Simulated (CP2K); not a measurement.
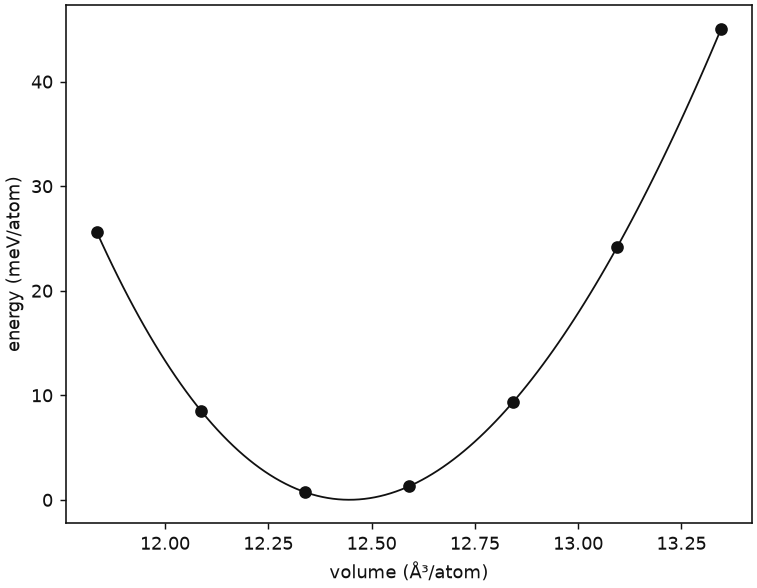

The picture above shows the energy against volume for Zr₂CN, space group R-3m (No. 166).

The given structure:
```cif
data_structure
_symmetry_space_group_name_H-M 'P 1'
_symmetry_Int_Tables_number 1
_cell_length_a 5.6985
_cell_length_b 5.6985
_cell_length_c 5.6985
_cell_angle_alpha 33.557
_cell_angle_beta 33.557
_cell_angle_gamma 33.557
_cell_volume 50.36
loop_
_atom_site_label
_atom_site_type_symbol
_atom_site_fract_x
_atom_site_fract_y
_atom_site_fract_z
_atom_site_occupancy
Zr1 Zr 0.25093 0.25093 0.25093 1
Zr2 Zr 0.74907 0.74907 0.74907 1
N1 N 0.50000 0.50000 0.50000 1
C1 C 0.00000 0.00000 0.00000 1
```

Calculation (CP2K 2026.2): DFT in Gaussian orbitals with a plane-wave density, no spin polarisation; energies at scaled volumes of the given cell, shape and fractions fixed, counted from the fit's minimum, third-order Birch-Murnaghan fit. Level: PBEsol.

```
         setting                                                                                                                                        value
          k mesh                                                                                                                                        9×9×9
     occupations                                                                                                                                  Fermi–Dirac
  smearing width                                                                                                                                      0.05 eV
      potentials                                                                                                                  GTH PBE with UZH TZVP basis
  density cutoff                                                                                                                                      6123 eV
program settings  ngrids 5, basis sets Zr TZVP-MOLOPT-PBE-GTH-q12, basis sets N TZVP-MOLOPT-PBE-GTH-q5, basis sets C TZVP-MOLOPT-PBE-GTH-q4, cutoff ry 450 Ry
```

From this curve and the settings, what does the calculation give for the pressure at the same points?

The pressure falls from 14.06 GPa at volume 11.84 Å³/atom to −15.11 GPa at 13.35 Å³/atom, and changes sign near 12.45 Å³/atom.

```csv
volume (Å³/atom),pressure (GPa)
11.84,14.06
12.09,7.84
12.34,2.23
12.59,-2.81
12.84,-7.35
13.09,-11.44
13.35,-15.11
```

Limits of the calculation: shape and atomic fractions are frozen while scaling, which makes layered, chain and framework solids too stiff.

Time and hardware: the PBEsol equation of state behind this (4 atoms in its input) needed 25 min (wall time) on 3 threads of Arm Neoverse V1. The host was shared with other jobs, which can slow a run.
